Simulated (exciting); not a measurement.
# BaS: the Ba L₃ edge from the Bethe–Salpeter equation

How far do the exchange and direct terms reshape the Ba L₃ edge of BaS?

Method: X-ray absorption, core-level Bethe-Salpeter equation, exchange and statically screened direct term, Tamm-Dancoff, all-electron LAPW+lo PBE, in exciting sodium.

**1. Set-up**

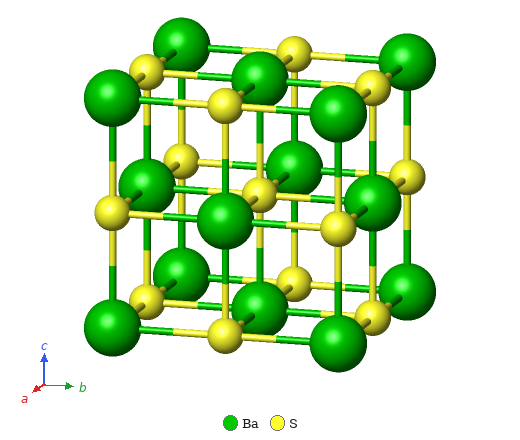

Start, viewed slightly off an axis; barium green, sulfur yellow. This picture shows the conventional cell, with its axes. Some periodic images of atoms are drawn too.

Structure file:

```
Ba S
1.0
     0.00000    3.19375    3.19375
     3.19375    0.00000    3.19375
     3.19375    3.19375    0.00000
Ba S
1 1
Direct
  0.00000 0.00000 0.00000
  0.50000 0.50000 0.50000
```

Differences between curves are given as r.m.s. difference over r.m.s. height.

**2. Ground state**

The species files are the program's own, with muffin-tin radii set in the input.

input.xml reads:

```
<input>
  <title>BaS</title>
  <structure speciespath="." autormt="false" epslat="1.0e-5">
    <crystal>
      <basevect>0.0000000000 6.0353128094 6.0353128094</basevect>
      <basevect>6.0353128094 0.0000000000 6.0353128094</basevect>
      <basevect>6.0353128094 6.0353128094 0.0000000000</basevect>
    </crystal>
    <species speciesfile="Ba.xml" rmt="2.464">
      <atom coord="0.0000000000 0.0000000000 0.0000000000"/>
    </species>
    <species speciesfile="S.xml" rmt="2.300">
      <atom coord="0.5000000000 0.5000000000 0.5000000000"/>
    </species>
  </structure>
  <groundstate do="fromscratch" xctype="GGA_PBE" ngridk="4 4 4" rgkmax="7" gmaxvr="14" nempty="8" swidth="0.001" maxscl="100" epsengy="1e-5"/>
</input>
```

Started as:

```bash
> OMP_NUM_THREADS=1 mpirun -n 2 exciting
```

Numbers of over 12 decimals in the logs are rounded to 6 here.

What it wrote:

```text
EXCITING SODIUM started
********************************************************************************
* Ground-state run starting from atomic densities                              *
********************************************************************************
+ Starting initialization                                                      +
[... lattice and species ...]
 Spin treatment                             :    spin-unpolarised
 Number of Bravais lattice symmetries       :      48
[...]
+ Self-consistent loop stopped                                                 +
 STATE.OUT is written
********************************************************************************
* Groundstate module stopped                                                   *
********************************************************************************
 Total time spent (seconds)                 :        18.69
- CAUTION! Warnings have been written in file WARNING.OUT !                    -
| EXCITING SODIUM stopped                                                      =
[key lines of the parts left out:]
Total energy                               :     -8538.73808258
Fermi energy                               :         0.18739576
```

It took 20 s on 2 MPI ranks of Arm Neoverse V2, shared host.

The warnings file holds hints only, no warning.

The mesh shows a gap of 2.20 eV. Core levels (Dirac, from the valence top):

| atom | level | energy (eV) |
| --- | --- | --- |
| Ba | 2p3/2 | -5151.4 |
| Ba | 3s1/2 | -1233.9 |
| Ba | 3p1/2 | -1090.6 |
| Ba | 3p3/2 | -1016.9 |
| Ba | 3d3/2 | -765.6 |
| Ba | 3d5/2 | -749.8 |
| Ba | 4s1/2 | -235.8 |
| Ba | 4p1/2 | -183.7 |
| Ba | 4p3/2 | -168.3 |

**3. A richer basis for the empty states**

Each species file gets more local orbitals, built from u and its energy derivative at 0.15 Ha and u at 0.9 Ha.

input.xml is that of step 2.

SPECIES.xml, added lines reads:

```
<lo l="L">  <!-- L = 0, 1, 2, and 3 from Cs on -->
  <wf matchingOrder="0" trialEnergy="0.1500" searchE="false"/>
  <wf matchingOrder="1" trialEnergy="0.1500" searchE="false"/>
  <wf matchingOrder="0" trialEnergy="0.9000" searchE="false"/>
</lo>
```

Started as:

```bash
> OMP_NUM_THREADS=1 mpirun -n 2 exciting
```

What it wrote:

```text
EXCITING SODIUM started
********************************************************************************
* Ground-state run starting from atomic densities                              *
********************************************************************************
+ Starting initialization                                                      +
[... lattice and species ...]
 Spin treatment                             :    spin-unpolarised
 Number of Bravais lattice symmetries       :      48
[...]
+ Self-consistent loop stopped                                                 +
 STATE.OUT is written
********************************************************************************
* Groundstate module stopped                                                   *
********************************************************************************
 Total time spent (seconds)                 :        16.27
- CAUTION! Warnings have been written in file WARNING.OUT !                    -
| EXCITING SODIUM stopped                                                      =
[key lines of the parts left out:]
Total energy                               :     -8538.73855516
Fermi energy                               :         0.18771685
```

It took 18 s on 2 MPI ranks.

Against the first ground state the total energy moves by -6 meV an atom and the gap by 0.00 eV.

**4. Screening, kernels and BSE for Ba atom 1**

The absorber has 6 S at 3.19 Å (octahedral, site symmetry m-3m).

Changes to input.xml since step 3:

```diff
@@ -15,3 +15,19 @@
   </structure>
-  <groundstate do="fromscratch" xctype="GGA_PBE" ngridk="4 4 4" rgkmax="7" gmaxvr="14" nempty="8" swidth="0.001" maxscl="100" epsengy="1e-5"/>
+  <groundstate do="skip" xctype="GGA_PBE" ngridk="4 4 4" rgkmax="7" gmaxvr="14" nempty="8" swidth="0.001" maxscl="100" epsengy="1e-5"/>
+  <xs xstype="BSE" ngridk="3 3 3" ngridq="3 3 3" vkloff="0.097 0.273 0.493" rgkmax="7" nempty="40" gqmax="3" lmaxapwwf="5" lmaxemat="3" broad="0.06100" tevout="true">
+    <energywindow intv="188.950 190.567" points="439"/>
+    <screening screentype="full" nempty="61"/>
+    <BSE xas="true" xasspecies="1" xasatom="1" xasedge="L3" bsetype="singlet" nstlxas="1 36"/>
+    <qpointset>
+      <qpoint>0 0 0</qpoint>
+    </qpointset>
+    <plan>
+      <doonly task="xsgeneigvec"/>
+      <doonly task="writepmatxs"/>
+      <doonly task="scrgeneigvec"/>
+      <doonly task="scrwritepmat"/>
+      <doonly task="screen"/>
+      <doonly task="scrcoulint"/>
+    </plan>
+  </xs>
 </input>
```

input.xml for the exchange start (cutoff and plan only) reads:

```
  gqmax="2"
  <plan>
    <doonly task="exccoulint"/>
  </plan>
```

input.xml for the last start (plan only) reads:

```
  <plan>
    <doonly task="bse"/>
  </plan>
```

Started as:

```bash
> OMP_NUM_THREADS=1 mpirun -n 2 exciting
> OMP_NUM_THREADS=1 mpirun -n 2 exciting
> OMP_NUM_THREADS=2 exciting
```

What it wrote:

```text
| EXCITING SODIUM started for task xsgeneigvec ( 301)                          =
One-shot GS runs for BSE calculations
One-shot GS runs for k+qmt/2 grids
Info(xsgeneigvec): Generating eigenvectors for Q-point      1
Info(xsgeneigvec): Generation of eigenvectors finished
| EXCITING SODIUM started for task writepmatxs ( 320)                          =
Info(writepmatxs): Momentum matrix elements finished
| EXCITING SODIUM started for task scrgeneigvec ( 401)                         =
One-shot GS runs for BSE calculations
One-shot GS runs for k+qmt/2 grids
[...]
Info(setup_bse_block): Setting up RR part of hamiltonian
Info(setup_bse_block): Singlet spin state
Info(bse): Diagonalizing RR Hamiltonian (TDA)
Info(bse): Invoking Lapack routine ZHEEVR
      3888 eigen solutions found in the interval:
         i1=       1 i2=    3888
Info(bse): Writing excition energies and oscillator strengths to text file.
Info(makespectrum_dist): Making spectrum using formula for coupling with time reversed AR basis.
Info(makespectrum_dist): Using formalism for vanishing momentum transfer.
Info(writederived): Writing quantities derived from the macroscopic dielectric function.
Info(bselauncher): Spectrum finished for iqmt=  1
Info(bselauncher): All done for BSE type singlet
```

Run time: 13 min. Hardware: 2 MPI ranks.

Wall time by task: xsgeneigvec 4.4 s, writepmatxs 8.1 s, scrgeneigvec 2.5 s, scrwritepmat 2.1 s, screen 19 s, scrcoulint 87 s, exccoulint 10 min, bse 43 s.

The Ba L₃ spectrum of Ba atom 1 (energy from the Kohn–Sham onset, core level to the lowest empty state found on the meshes used, 5153.58 eV; the ground-state mesh sets it, and the shifted mesh has its lowest transition 0.17 eV above it; Im ε scaled to the maximum of the singlet run; cut below the end of the band set):

| E (eV) | Im ε |
| --- | --- |
| -11.0 | 0.03 |
| -10.0 | 0.04 |
| -9.0 | 0.04 |
| -8.0 | 0.05 |
| -7.0 | 0.07 |
| -6.0 | 0.09 |
| -5.0 | 0.12 |
| -4.0 | 0.17 |
| -3.0 | 0.27 |
| -2.0 | 0.45 |
| -1.0 | 0.73 |
| 0.0 | 0.93 |
| 1.0 | 1.00 |
| 2.0 | 0.84 |
| 3.0 | 0.64 |
| 4.0 | 0.49 |
| 5.0 | 0.41 |
| 6.0 | 0.36 |
| 7.0 | 0.32 |
| 8.0 | 0.29 |
| 9.0 | 0.29 |
| 10.0 | 0.29 |
| 11.0 | 0.27 |
| 12.0 | 0.26 |
| 13.0 | 0.27 |
| 14.0 | 0.30 |
| 15.0 | 0.31 |
| 16.0 | 0.28 |
| 17.0 | 0.25 |
| 18.0 | 0.23 |
| 19.0 | 0.22 |
| 20.0 | 0.22 |
| 21.0 | 0.21 |
| 22.0 | 0.20 |
| 23.0 | 0.18 |

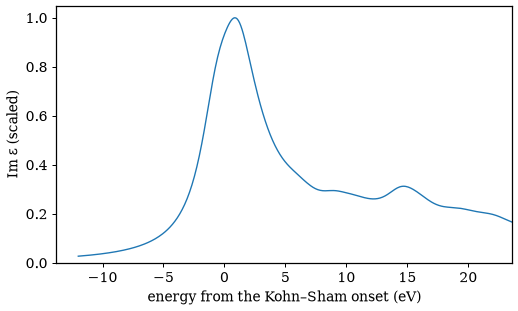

The Ba L₃ edge of Ba atom 1.

Maxima (height): 0.8 eV (1.00) and 14.7 eV (0.31).

The Hamiltonian has 3888 rows. The lowest groups of eigenvalues and the brightest ones, on the scale above (the program counts from the shifted mesh's onset, 0.17 eV higher). Core spinors bring spin-forbidden partners, so dark means forbidden by spin or by symmetry, and the shifted mesh splits states that symmetry would keep together:

| energy (eV) | states within 10 meV | relative strength |
| --- | --- | --- |
| -5.866 | 6 | dark |
| -5.851 | 2 | dark |
| -5.839 | 4 | dark |
| -5.828 | 4 | dark |
| -5.816 | 4 | dark |
| -5.803 | 4 | dark |
| -0.802 | 4 | 0.70 |
| -0.637 | 4 | 1.00 |
| -0.616 | 4 | 0.98 |
| -0.014 | 4 | 0.39 |
| 0.977 | 4 | 0.63 |
| 1.069 | 4 | 0.90 |
| 1.178 | 4 | 0.40 |

**5. Independent particles**

Changes to input.xml since step 4:

```diff
@@ -19,3 +19,3 @@
     <screening screentype="full" nempty="61"/>
-    <BSE xas="true" xasspecies="1" xasatom="1" xasedge="L3" bsetype="singlet" nstlxas="1 36"/>
+    <BSE xas="true" xasspecies="1" xasatom="1" xasedge="L3" bsetype="IP" nstlxas="1 36"/>
     <qpointset>
@@ -24,8 +24,3 @@
     <plan>
-      <doonly task="xsgeneigvec"/>
-      <doonly task="writepmatxs"/>
-      <doonly task="scrgeneigvec"/>
-      <doonly task="scrwritepmat"/>
-      <doonly task="screen"/>
-      <doonly task="scrcoulint"/>
+      <doonly task="bse"/>
     </plan>
```

Started as:

```bash
> OMP_NUM_THREADS=2 exciting
```

What it wrote:

```text
| EXCITING SODIUM started for task bse ( 445)                                  =
Info(bselauncher): Init time:    1.056864
Info(bselauncher): Setting up and diagonalizing BSE Hamiltonian.
Info(bselauncher): Using momentum transfer vectors from list :   1 to  1
Info(bselauncher): Distributing qmt-points over   1 processes.
Info(bselauncher): BSE type: IP
Info(bselauncher): Momentum transfer list index: iqmt=  1
Info(bselauncher): Momentum transfer: vqmtl=   0.000   0.000   0.000
Info(bse): Inspecting occupations...
Info(setranges_modxs): Number of non-reduced k-points:       27
[...]
highest unoccupied state:  49
  Opening gap with a scissor of:      0.000/H      0.000/eV
Info(select_transitions): Number of participating transitions:    3888
Info(bse): Selecting transitions...
Info(bse):bsegap (eV):  5153.751530
Info(bse): IP requested, nothing much to do
Info(bse): Writing excition energies and oscillator strengths to text file.
Info(makespectrum_dist): Making spectrum using formula for coupling with time reversed AR basis.
Info(makespectrum_dist): Using formalism for vanishing momentum transfer.
Info(writederived): Writing quantities derived from the macroscopic dielectric function.
Info(bselauncher): Spectrum finished for iqmt=  1
Info(bselauncher): All done for BSE type IP
```

Elapsed: 3 s, on 2 threads.

Maxima (height): 4.6 eV (0.74) and 16.2 eV (0.41). Against the singlet run the r.m.s. difference is 65 %. Moving the earlier curve by +4.1 eV leaves 22 %. The highest maximum lies at 4.6 eV (0.74), against 0.8 eV (1.00).

**6. Exchange alone**

Changes to input.xml since step 5:

```diff
@@ -19,3 +19,3 @@
     <screening screentype="full" nempty="61"/>
-    <BSE xas="true" xasspecies="1" xasatom="1" xasedge="L3" bsetype="IP" nstlxas="1 36"/>
+    <BSE xas="true" xasspecies="1" xasatom="1" xasedge="L3" bsetype="RPA" nstlxas="1 36"/>
     <qpointset>
```

Started as:

```bash
> OMP_NUM_THREADS=2 exciting
```

What it wrote:

```text
| EXCITING SODIUM started for task bse ( 445)                                  =
Info(bselauncher): Init time:    1.057363
Info(bselauncher): Setting up and diagonalizing BSE Hamiltonian.
Info(bselauncher): Using momentum transfer vectors from list :   1 to  1
Info(bselauncher): Distributing qmt-points over   1 processes.
Info(bselauncher): BSE type: RPA
Info(bselauncher): Momentum transfer list index: iqmt=  1
Info(bselauncher): Momentum transfer: vqmtl=   0.000   0.000   0.000
Info(bse): Inspecting occupations...
Info(setranges_modxs): Number of non-reduced k-points:       27
[...]
Info(setup_bse_block): Setting up RR part of hamiltonian
Info(setup_bse_block): Using RPA approximation
Info(bse): Diagonalizing RR Hamiltonian (TDA)
Info(bse): Invoking Lapack routine ZHEEVR
      3888 eigen solutions found in the interval:
         i1=       1 i2=    3888
Info(bse): Writing excition energies and oscillator strengths to text file.
Info(makespectrum_dist): Making spectrum using formula for coupling with time reversed AR basis.
Info(makespectrum_dist): Using formalism for vanishing momentum transfer.
Info(writederived): Writing quantities derived from the macroscopic dielectric function.
Info(bselauncher): Spectrum finished for iqmt=  1
Info(bselauncher): All done for BSE type RPA
```

Elapsed: 44 s, on 2 threads.

Maxima (height): 4.6 eV (0.74) and 16.2 eV (0.41). The spectrum is that of the independent-particle run within 1 %.

**7. Another input**

In this try the input is made faulty on purpose, to show what that does.

Changes to input.xml since step 6:

```diff
@@ -18,4 +18,4 @@
     <energywindow intv="188.950 190.567" points="439"/>
-    <screening screentype="full" nempty="61"/>
-    <BSE xas="true" xasspecies="1" xasatom="1" xasedge="L3" bsetype="RPA" nstlxas="1 36"/>
+    <screening screentype="full" nempty="3"/>
+    <BSE xas="true" xasspecies="1" xasatom="1" xasedge="L3" bsetype="singlet" nstlxas="1 36"/>
     <qpointset>
@@ -24,3 +24,6 @@
     <plan>
-      <doonly task="bse"/>
+      <doonly task="scrgeneigvec"/>
+      <doonly task="scrwritepmat"/>
+      <doonly task="screen"/>
+      <doonly task="scrcoulint"/>
     </plan>
```

input.xml for the last start (plan only) reads:

```
  <plan>
    <doonly task="bse"/>
  </plan>
```

Started as:

```bash
> OMP_NUM_THREADS=1 mpirun -n 2 exciting
> OMP_NUM_THREADS=2 exciting
```

What it wrote:

```text
| EXCITING SODIUM started for task scrgeneigvec ( 401)                         =
One-shot GS runs for BSE calculations
One-shot GS runs for k+qmt/2 grids
Info(xsgeneigvec): Generating eigenvectors for Q-point      1
Using screening GS parameters.
Info(xsgeneigvec): Generation of eigenvectors finished
| EXCITING SODIUM started for task scrwritepmat ( 420)                         =
Info(writepmatxs): Momentum matrix elements finished
Info(scrwritepmat): Momentum matrix elements for screening finished
| EXCITING SODIUM started for task screen ( 430)                               =
[...]
Info(setup_bse_block): Setting up RR part of hamiltonian
Info(setup_bse_block): Singlet spin state
Info(bse): Diagonalizing RR Hamiltonian (TDA)
Info(bse): Invoking Lapack routine ZHEEVR
      3888 eigen solutions found in the interval:
         i1=       1 i2=    3888
Info(bse): Writing excition energies and oscillator strengths to text file.
Info(makespectrum_dist): Making spectrum using formula for coupling with time reversed AR basis.
Info(makespectrum_dist): Using formalism for vanishing momentum transfer.
Info(writederived): Writing quantities derived from the macroscopic dielectric function.
Info(bselauncher): Spectrum finished for iqmt=  1
Info(bselauncher): All done for BSE type singlet
```

Run time: 2.5 min. Hardware: 2 MPI ranks.

Wall time by task: scrgeneigvec 4.3 s, scrwritepmat 1.9 s, screen 8.4 s, scrcoulint 87 s, bse 43 s.

The input has a fault: far too few empty states in the screening. Against the singlet run the r.m.s. difference is 57 %. Moving the earlier curve by -2.3 eV leaves 16 %. The highest maximum lies at -1.7 eV (1.22), against 0.8 eV (1.00). The first bright state moves from -0.80 to -2.23 eV. Too few states underscreen, so the attraction is too strong.

| E (eV) | first run | this run |
| --- | --- | --- |
| -11.0 | 0.03 | 0.05 |
| -10.0 | 0.04 | 0.06 |
| -9.0 | 0.04 | 0.08 |
| -8.0 | 0.05 | 0.10 |
| -7.0 | 0.07 | 0.14 |
| -6.0 | 0.09 | 0.20 |
| -5.0 | 0.12 | 0.30 |
| -4.0 | 0.17 | 0.51 |
| -3.0 | 0.27 | 0.88 |
| -2.0 | 0.45 | 1.20 |
| -1.0 | 0.73 | 1.17 |
| 0.0 | 0.93 | 0.89 |
| 1.0 | 1.00 | 0.61 |
| 2.0 | 0.84 | 0.45 |
| 3.0 | 0.64 | 0.36 |
| 4.0 | 0.49 | 0.30 |
| 5.0 | 0.41 | 0.27 |
| 6.0 | 0.36 | 0.25 |
| 7.0 | 0.32 | 0.23 |
| 8.0 | 0.29 | 0.23 |
| 9.0 | 0.29 | 0.23 |
| 10.0 | 0.29 | 0.22 |
| 11.0 | 0.27 | 0.22 |
| 12.0 | 0.26 | 0.22 |
| 13.0 | 0.27 | 0.23 |
| 14.0 | 0.30 | 0.25 |
| 15.0 | 0.31 | 0.24 |
| 16.0 | 0.28 | 0.22 |
| 17.0 | 0.25 | 0.19 |
| 18.0 | 0.23 | 0.18 |
| 19.0 | 0.22 | 0.18 |
| 20.0 | 0.22 | 0.17 |
| 21.0 | 0.21 | 0.16 |
| 22.0 | 0.20 | 0.15 |
| 23.0 | 0.18 | 0.14 |

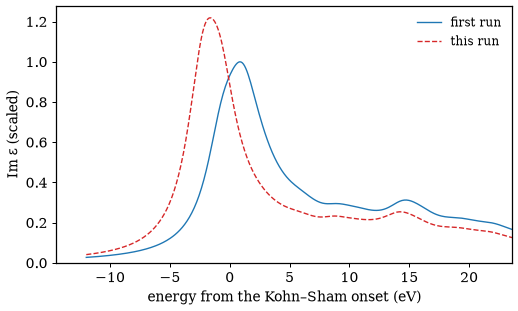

This run beside the first singlet run.

**8. From independent particles to the full kernel**

| level | curve passes 0.15 (eV) | highest maximum (eV) | its height |
| --- | --- | --- | --- |
| IP | -0.6 | 4.6 | 0.74 |
| RPA | -0.6 | 4.6 | 0.74 |
| singlet | -4.4 | 0.8 | 1.00 |

| E (eV) | IP | RPA | singlet |
| --- | --- | --- | --- |
| -11.0 | 0.02 | 0.02 | 0.03 |
| -10.0 | 0.02 | 0.02 | 0.04 |
| -9.0 | 0.02 | 0.02 | 0.04 |
| -8.0 | 0.03 | 0.03 | 0.05 |
| -7.0 | 0.03 | 0.03 | 0.07 |
| -6.0 | 0.04 | 0.04 | 0.09 |
| -5.0 | 0.04 | 0.04 | 0.12 |
| -4.0 | 0.05 | 0.05 | 0.17 |
| -3.0 | 0.07 | 0.07 | 0.27 |
| -2.0 | 0.09 | 0.09 | 0.45 |
| -1.0 | 0.13 | 0.13 | 0.73 |
| 0.0 | 0.19 | 0.19 | 0.93 |
| 1.0 | 0.29 | 0.29 | 1.00 |
| 2.0 | 0.42 | 0.42 | 0.84 |
| 3.0 | 0.58 | 0.58 | 0.64 |
| 4.0 | 0.72 | 0.72 | 0.49 |
| 5.0 | 0.73 | 0.73 | 0.41 |
| 6.0 | 0.66 | 0.66 | 0.36 |
| 7.0 | 0.59 | 0.59 | 0.32 |
| 8.0 | 0.49 | 0.49 | 0.29 |
| 9.0 | 0.42 | 0.42 | 0.29 |
| 10.0 | 0.40 | 0.40 | 0.29 |
| 11.0 | 0.39 | 0.39 | 0.27 |
| 12.0 | 0.37 | 0.37 | 0.26 |
| 13.0 | 0.34 | 0.34 | 0.27 |
| 14.0 | 0.33 | 0.33 | 0.30 |
| 15.0 | 0.37 | 0.37 | 0.31 |
| 16.0 | 0.41 | 0.41 | 0.28 |
| 17.0 | 0.39 | 0.39 | 0.25 |
| 18.0 | 0.35 | 0.35 | 0.23 |
| 19.0 | 0.33 | 0.33 | 0.22 |
| 20.0 | 0.32 | 0.32 | 0.22 |
| 21.0 | 0.31 | 0.31 | 0.21 |
| 22.0 | 0.31 | 0.31 | 0.20 |
| 23.0 | 0.30 | 0.30 | 0.18 |

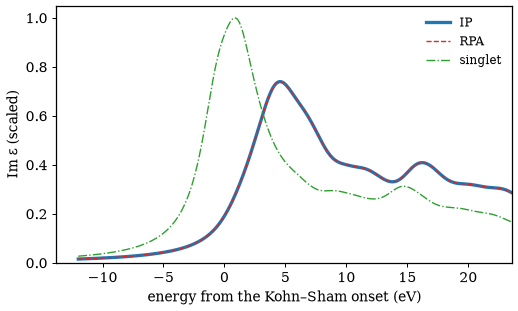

The spectrum at each level.

**9. Outcome**

| Quantity | Value |
| --- | --- |
| absorber and edge | Ba L₃, atom 1 |
| surroundings | 6 S at 3.19 Å (octahedral, site symmetry m-3m) |
| first bright state | -0.80 eV from the Kohn–Sham onset, on this mesh |
| highest maximum | 0.8 eV |
| cost of the BSE run | 13 min on 2 MPI ranks of Arm Neoverse V2, shared host; the last task ran on as many threads |

Is a core exciton bound? Yes on this mesh: the first bright state (over 5 % of the brightest) lies at -0.80 eV from the Kohn–Sham onset and at -0.97 eV from the lowest bare transition of its own mesh; weaker or dark states reach down to -5.87 eV. Exchange alone changes the independent-particle spectrum by 0.0 % r.m.s. Binding energies aren't converged on 27 k points, and fine structure above the first lines is partly noise of the mesh. Exchange and the short-range direct term aren't converged in the kernel cutoff. The zero comes from the unshifted 4×4×4 ground-state mesh; it is exact only where the band minimum lies on that mesh. The conduction states carry no spin here, so the exchange coupling to the spinor core hole is only partly held. This core level is treated alone, with no coupling to its spin–orbit partner. The Kohn–Sham onset, 5154 eV, is no photon energy (tabulated edge of the element: 5247 eV): the scale needs a rigid shift. No quasiparticle correction widens the gap or stretches the bands. Vibrations and energy-dependent lifetimes are left out. The structure is a published determination, not relaxed.

[Banner, clock and machine lines of the logs are left out without a mark of their own.]

[Logs are printed without paths, hosts, clocks, repeated set-up lines and the standing remarks that a program may print on its own settings, such as how far it seeks lower states.]

[Hosts, paths, dates, database ids (printed as entryN), source tags and the programs' standing remarks are cut or masked in the printed files.]
